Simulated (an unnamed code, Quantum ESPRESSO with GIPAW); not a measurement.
# Second-order quadrupolar lines: ¹⁷O in SiO₂

SiO₂ in the orthorhombic space group Imma. The magnetic shielding tensors come from a GIPAW calculation (PBEsol, Quantum ESPRESSO), after the atoms had been relaxed in the given cell. The field gradients at the nuclei come from a PBEsol calculation by the unnamed code on the same atoms. ¹⁷O has spin 5/2. Drawn is its central transition under fast spinning, to second order in the quadrupolar coupling, with 2.9 ppm of broadening; dotted lines mark the isotropic shifts.

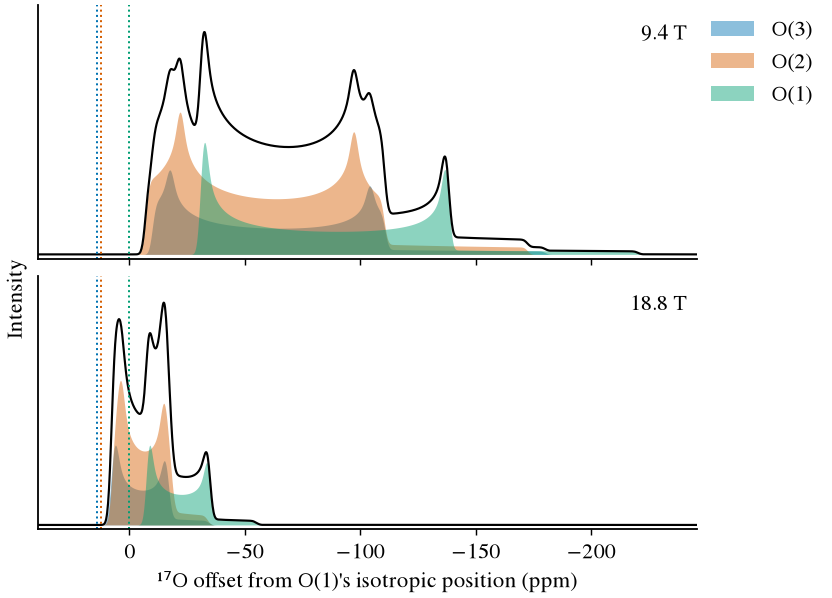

| site | neighbours | atoms in the computed cell | offset (ppm) | C_Q (MHz) | η |
| --- | --- | --- | --- | --- | --- |
| O(3) | the bridge Si–O–Si (angle 158°) | 2 | 14.1 | 6.17 | 0.07 |
| O(2) | the bridge Si–O–Si (angle 150°) | 4 | 12.4 | 6.01 | 0.14 |
| O(1) | the bridge Si–O–Si (angle 180°) | 2 | 0.0 | 6.58 | 0.02 |

The steps and horns of the line aren't separate sites; they belong to crystallites turned differently against the field. In silica, couplings of ¹⁷O computed this way come out about a tenth above measured ones. The second-order effect pulls the line to the right of its isotropic position, the centre of gravity of O(1) by 88.1 ppm at 9.4 T and by 22.0 ppm at 18.8 T. In ppm it falls with the square of the field, so the width shrinks by the same factor, 4.0. SiO₂ normally takes another structure (P3₁21).

Measured cost of this study's runs, whether or not they are used above (PBEsol, SiO2, 12 atoms, k-mesh 4×4×4), on shared hosts:

| program | run | cutoff | hardware | wall time |
| --- | --- | --- | --- | --- |
| unnamed code | SCF and fields at the nuclei | 420 eV | 4 threads of Arm Neoverse V1 | 2.9 s |

Each time is that of one step. Some steps read the files of earlier runs, which need not all be listed here.

[This study's Quantum ESPRESSO runs used a patched development version (8.0dev).]
